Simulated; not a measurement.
# GePH₂+ (triplet): correlated methods under varied settings

What do other methods and options give for GePH₂+ (triplet) at this geometry, and how long do they take?

The runs use an electronic-structure code, Gaussian basis; the settings change from run to run.

21 further runs of the same task are left out: 13 that didn't finish, 8 set aside as unsound or not needed.

## Step 1: The geometry

The geometry is a PBE0/def2-TZVP stationary point (not a proven minimum) of the parent state, kept for this charge and spin. No spin-orbit coupling is included. The filled d shell of Ge may be among the frozen orbitals whatever the setting's name suggests; the logs give the count.

4 atoms, charge 1, spin multiplicity 3.

Atoms are counted from 1 here; the program's logs count them from 0.

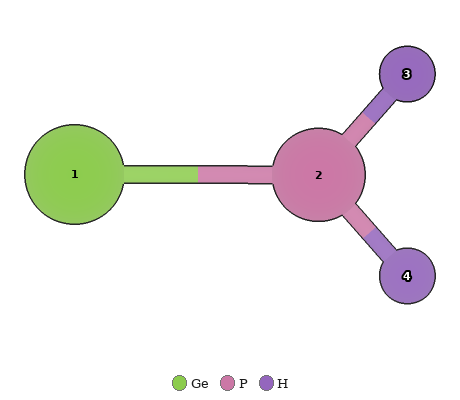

The geometry (germanium green, phosphorus pink, hydrogen purple); atoms are numbered from 1 in the order of the file.

As a file:

```
Ge    0.0000    0.0000    0.8205
P     0.0000    0.0000   -1.7495
H     0.0000    1.0658   -2.6836
H     0.0000   -1.0658   -2.6836
```

## Step 2: BCCD on ROHF/STO-3G

in.yaml reads:

```yaml
crystal:
  periodic: [false, false, false]
  atoms:
    - {symbol: Ge, position_ang: [0.000000, 0.000000, 0.820452]}
    - {symbol: P, position_ang: [0.000000, 0.000000, -1.749476]}
    - {symbol: H, position_ang: [0.000000, 1.065765, -2.683586]}
    - {symbol: H, position_ang: [0.000000, -1.065765, -2.683586]}
basis:
  gaussian: {orbitals: STO-3G}
total_charge: 1
magnetization: {spin_polarized: false, initial_magnetization: 2}
correlation: {method: bccd, electrons: outside_noble_gas}
accuracy: high
output: {forces: true}
```

Started as:

```bash
> dft run in.yaml --threads 1 --pin off --events-out ev --progress --plain --max-ram 2393MiB
```

Output, cut to the lines that bear on the results:

```text
Functional definition: HF
  name "HF"
  cite "Fock, Z. Phys. 61, 126 (1930) doi:10.1007/BF01340294"
  parent pbe
[...]
402 factors; integrals over basis functions are off by at most 9.7e-9 eV
[...]
mean field -65023.56456476 eV, -2389.5719231997 hartree, gradient 8.8e-9 eV, S^2 2.000000; 7 other end points of the search recorded, 0 dependent functions left out
[...]
determinant -65023.56456476 eV, -2389.5719231997 hartree, with singles and doubles -65025.62102437 eV, -2389.6474966965 hartree
determinant -65023.36083071 eV, -2389.5644361116 hartree, with singles and doubles -65025.41296566 eV, -2389.6398506799 hartree
determinant -65020.92125812 eV, -2389.4747834725 hartree, with singles and doubles -65022.99838206 eV, -2389.5511163694 hartree
determinant -65023.56456476 eV, -2389.5719231997 hartree, with singles and doubles -65025.62128068 eV, -2389.6475061159 hartree
determinant -65023.36083071 eV, -2389.5644361116 hartree, with singles and doubles -65025.41310973 eV, -2389.6398559747 hartree
19 core orbitals not correlated, not the lowest: weight in the atoms' cores, before any rotation towards them, 0.994 or more for the frozen orbitals, at most 0.005 for the correlated occupied ones
reference -65023.56456476 eV, -2389.5719231997 hartree; 6, 4 occupied and 4, 6 virtual orbitals, 402 factors
second order -1.29279419 eV of doubles, -0.03191980 eV of singles
cycle   1  -2.05706270 eV  change   -3.5e-4 eV  update   3.4e-3
[...]
cycle  20  -2.05492936 eV  change   4.5e-10 eV  update   1.1e-9
[...]
Total energy: -65025.61949412 eV, -2389.6474404608 hartree
Atom 0 at     0.000000     0.000000     0.820452 Å, force     0.000000    -0.000000    -0.825523 eV/Å
Atom 1 at     0.000000     0.000000    -1.749476 Å, force    -0.000000     0.000000     0.094501 eV/Å
Atom 2 at     0.000000     1.065765    -2.683586 Å, force     0.000000     0.080405     0.365511 eV/Å
Atom 3 at     0.000000    -1.065765    -2.683586 Å, force    -0.000000    -0.080405     0.365511 eV/Å
Dipole moment:     0.000000     0.000000    -0.427478 e Å
```

It took 1.2 s on 1 thread of Intel Xeon 6975P-C, shared host.

From the report: correlation -2.0549 eV; largest double amplitude 0.10.

## Step 3: MP2 on ROHF/cc-pVDZ

Changes to in.yaml since step 2:

```diff
@@ -8,7 +8,5 @@
 basis:
-  gaussian: {orbitals: STO-3G}
+  gaussian: {orbitals: cc-pVDZ}
 total_charge: 1
 magnetization: {spin_polarized: false, initial_magnetization: 2}
-correlation: {method: bccd, electrons: outside_noble_gas}
-accuracy: high
-output: {forces: true}
+correlation: {method: mp2, electrons: valence}
```

The command is unchanged.

Output, cut to the lines that bear on the results:

```text
Functional definition: HF
  name "HF"
  cite "Fock, Z. Phys. 61, 126 (1930) doi:10.1007/BF01340294"
  parent pbe
[...]
609 factors; integrals over basis functions are off by at most 1.4e-3 eV
[...]
mean field -65767.88522272 eV, -2416.9252028613 hartree, gradient 2.4e-6 eV, S^2 2.000000; 7 other end points of the search recorded, 0 dependent functions left out
[...]
14 core orbitals not correlated: weight in the atoms' cores, before any rotation towards them, 1.000 or more for the frozen orbitals, at most 0.000 for the correlated occupied ones
reference -65767.88522272 eV, -2416.9252028613 hartree; 11, 9 occupied and 30, 32 virtual orbitals, 609 factors
second order -4.55677699 eV of doubles, -0.11827567 eV of singles
Total energy: -65772.56027538 eV, -2417.0970078776 hartree
```

Run time: 2.2 s. Hardware: 1 thread of Intel Xeon 6975P-C, shared host.

## Step 4: MRCISD+Q(2,6)/STO-3G

Changes to in.yaml since step 3:

```diff
@@ -8,5 +8,5 @@
 basis:
-  gaussian: {orbitals: cc-pVDZ}
+  gaussian: {orbitals: STO-3G}
 total_charge: 1
 magnetization: {spin_polarized: false, initial_magnetization: 2}
-correlation: {method: mp2, electrons: valence}
+correlation: {method: fic_mrcisd_q, electrons: valence, active_space: {window: {electrons: 2, orbitals: 6}}}
```

The command is unchanged.

Output, cut to the lines that bear on the results:

```text
Functional definition: HF
  name "HF"
  cite "Fock, Z. Phys. 61, 126 (1930) doi:10.1007/BF01340294"
  parent pbe
[...]
291 factors; integrals over basis functions are off by at most 1.4e-5 eV
[...]
mean field -65023.56450820 eV, -2389.5719211213 hartree, gradient 2.8e-6 eV, S^2 2.000000; 6 other end points of the search recorded, 0 dependent functions left out
reference -65023.56450820 eV, -2389.5719211213 hartree; 25, 23 occupied and 4, 6 virtual orbitals, 291 factors
state -65023.56600830 eV, -2389.5719762491 hartree
contracted CI cycle   1: correlation 0.00000000 eV, 0.0000000000 hartree, residual 7.79e0 eV
contracted CI cycle   2: correlation -1.85594426 eV, -0.0682046936 hartree, residual 1.80e0 eV
contracted CI cycle   3: correlation -1.96244312 eV, -0.0721184546 hartree, residual 4.55e-1 eV
contracted CI cycle   4: correlation -1.96973785 eV, -0.0723865309 hartree, residual 1.28e-1 eV
contracted CI cycle   5: correlation -1.97034148 eV, -0.0724087140 hartree, residual 3.71e-2 eV
contracted CI cycle   6: correlation -1.97038462 eV, -0.0724102993 hartree, residual 1.20e-2 eV
contracted CI cycle   7: correlation -1.97038824 eV, -0.0724104322 hartree, residual 5.61e-3 eV
contracted CI cycle   8: correlation -1.97038894 eV, -0.0724104580 hartree, residual 2.09e-3 eV
state -65023.56600830 eV, -2389.5719762491 hartree; corrected -65025.68480594 eV, -2389.6498406260 hartree
Total energy: -65025.68480594 eV, -2389.6498406260 hartree
```

Wall time 0.78 s (1 thread of Intel Xeon 6975P-C, shared host).

From the report: 8 determinants; active occupations 1.00, 1.00, 0.00, 0.00, 0.00, 0.00.

## Step 5: CCSDT(Q) on UHF/STO-3G

Changes to in.yaml since step 4:

```diff
@@ -10,3 +10,4 @@
 total_charge: 1
-magnetization: {spin_polarized: false, initial_magnetization: 2}
-correlation: {method: fic_mrcisd_q, electrons: valence, active_space: {window: {electrons: 2, orbitals: 6}}}
+magnetization: {spin_polarized: true, initial_magnetization: 2}
+correlation: {method: ccsdt_q, electrons: outside_noble_gas, diis_vectors: 1}
+output: {forces: true}
```

The command is unchanged.

Output:

```text
Functional definition: HF
  name "HF"
  cite "Fock, Z. Phys. 61, 126 (1930) doi:10.1007/BF01340294"
  parent pbe
  exchange = exact_x
  correlation = 0
391 factors; integrals over basis functions are off by at most 3.4e-8 eV
mean field evaluation 1: about -65023.3242 eV, gradient 4.2e0 eV
mean field evaluation 2: about -65023.3338 eV, gradient 4.2e0 eV
mean field evaluation 4: about -65023.6288 eV, gradient 6.2e-1 eV
mean field evaluation 8: about -65023.6415 eV, gradient 3.5e-3 eV
mean field evaluation 16: about -65014.7858 eV, gradient 1.6e1 eV
mean field evaluation 32: about -65023.4658 eV, gradient 1.2e-1 eV
mean field evaluation 64: about -65021.3152 eV, gradient 2.3e-2 eV
mean field evaluation 96: about -65020.9411 eV, gradient 3.0e-1 eV
mean field evaluation 128: about -65023.6413 eV, gradient 7.9e-2 eV
mean field evaluation 160: about -65023.4489 eV, gradient 3.9e-6 eV
mean field -65023.64145549 eV, -2389.5747488823 hartree, gradient 8.5e-6 eV, S^2 2.019083; 9 other end points of the search recorded, 0 dependent functions left out
determinant -65023.64145549 eV, -2389.5747488823 hartree, with singles and doubles -65025.62034444 eV, -2389.6474717098 hartree
determinant -65023.44894979 eV, -2389.5676744282 hartree, with singles and doubles -65025.41177393 eV, -2389.6398068848 hartree
determinant -65021.31524236 eV, -2389.4892621262 hartree, with singles and doubles -65023.02647577 eV, -2389.5521487941 hartree
determinant -65020.94493727 eV, -2389.4756536653 hartree, with singles and doubles -65022.99808927 eV, -2389.5511056097 hartree
determinant -65023.64145549 eV, -2389.5747488823 hartree, with singles and doubles -65025.62068673 eV, -2389.6474842885 hartree
determinant -65023.44894979 eV, -2389.5676744282 hartree, with singles and doubles -65025.41202371 eV, -2389.6398160639 hartree
19 core orbitals not correlated, not the lowest: weight in the atoms' cores, before any rotation towards them, 0.994 or more for the frozen orbitals, at most 0.005 for the correlated occupied ones
reference -65023.64145549 eV, -2389.5747488823 hartree; 6, 4 occupied and 4, 6 virtual orbitals, 391 factors
second order -1.26771065 eV of doubles, -0.00000000 eV of singles
cycle   1  -1.68681554 eV  change   -4.2e-1 eV  update   6.7e-2
cycle   2  -1.97056042 eV  change   -2.8e-1 eV  update   3.1e-2
cycle   3  -1.99163391 eV  change   -2.1e-2 eV  update   1.1e-2
cycle   4  -2.00063745 eV  change   -9.0e-3 eV  update   6.2e-3
cycle   5  -2.00252680 eV  change   -1.9e-3 eV  update   3.6e-3
cycle   6  -2.00382697 eV  change   -1.3e-3 eV  update   2.0e-3
cycle   7  -2.00389493 eV  change   -6.8e-5 eV  update   1.3e-3
cycle   8  -2.00447436 eV  change   -5.8e-4 eV  update   9.8e-4
cycle   9  -2.00478354 eV  change   -3.1e-4 eV  update   7.1e-4
cycle  10  -2.00517461 eV  change   -3.9e-4 eV  update   4.8e-4
cycle  11  -2.00526742 eV  change   -9.3e-5 eV  update   3.3e-4
cycle  12  -2.00539491 eV  change   -1.3e-4 eV  update   2.4e-4
cycle  13  -2.00546636 eV  change   -7.1e-5 eV  update   1.8e-4
cycle  14  -2.00555878 eV  change   -9.2e-5 eV  update   1.3e-4
cycle  15  -2.00559114 eV  change   -3.2e-5 eV  update   9.1e-5
cycle  16  -2.00562082 eV  change   -3.0e-5 eV  update   6.4e-5
cycle  17  -2.00563456 eV  change   -1.4e-5 eV  update   4.7e-5
cycle  18  -2.00565460 eV  change   -2.0e-5 eV  update   3.5e-5
cycle  19  -2.00566596 eV  change   -1.1e-5 eV  update   2.6e-5
cycle  20  -2.00567517 eV  change   -9.2e-6 eV  update   1.8e-5
cycle  21  -2.00567839 eV  change   -3.2e-6 eV  update   1.3e-5
cycle  22  -2.00568271 eV  change   -4.3e-6 eV  update   9.5e-6
cycle  23  -2.00568578 eV  change   -3.1e-6 eV  update   7.2e-6
cycle  24  -2.00568869 eV  change   -2.9e-6 eV  update   5.2e-6
cycle  25  -2.00568977 eV  change   -1.1e-6 eV  update   3.7e-6
cycle  26  -2.00569081 eV  change   -1.0e-6 eV  update   2.7e-6
cycle  27  -2.00569154 eV  change   -7.3e-7 eV  update   2.0e-6
cycle  28  -2.00569231 eV  change   -7.7e-7 eV  update   1.5e-6
cycle  29  -2.00569277 eV  change   -4.6e-7 eV  update   1.1e-6
cycle  30  -2.00569303 eV  change   -2.6e-7 eV  update   7.9e-7
cycle  31  -2.00569326 eV  change   -2.3e-7 eV  update   5.9e-7
cycle  32  -2.00569347 eV  change   -2.1e-7 eV  update   4.5e-7
cycle  33  -2.00569363 eV  change   -1.6e-7 eV  update   3.3e-7
cycle  34  -2.00569372 eV  change   -8.5e-8 eV  update   2.5e-7
cycle  35  -2.00569373 eV  change   -1.6e-8 eV  update   1.9e-7
cycle  36  -2.00569380 eV  change   -6.4e-8 eV  update   1.4e-7
cycle  37  -2.00569382 eV  change   -2.2e-8 eV  update   1.1e-7
cycle  38  -2.00569389 eV  change   -7.0e-8 eV  update   8.1e-8
perturbative correction -0.00103553 eV, -0.0000380549 hartree
the calculation of the forces begins
Total energy: -65025.64818491 eV, -2389.6484948280 hartree
Atom 0 at     0.000000     0.000000     0.820452 Å, force     0.000000    -0.000000    -0.834485 eV/Å
Atom 1 at     0.000000     0.000000    -1.749476 Å, force    -0.000000    -0.000000     0.137352 eV/Å
Atom 2 at     0.000000     1.065765    -2.683586 Å, force    -0.000000     0.100797     0.348566 eV/Å
Atom 3 at     0.000000    -1.065765    -2.683586 Å, force     0.000000    -0.100797     0.348566 eV/Å
Dipole moment:    -0.000000     0.000000    -0.436855 e Å
```

It took 3.8 s on 1 thread of Intel Xeon 6975P-C, shared host.

From the report: ⟨S²⟩ of the determinant 2.019 (pure triplet: 2.00); correlation -2.0067 eV; T1 0.011; largest double amplitude 0.10.

[end of part 1 of 2]
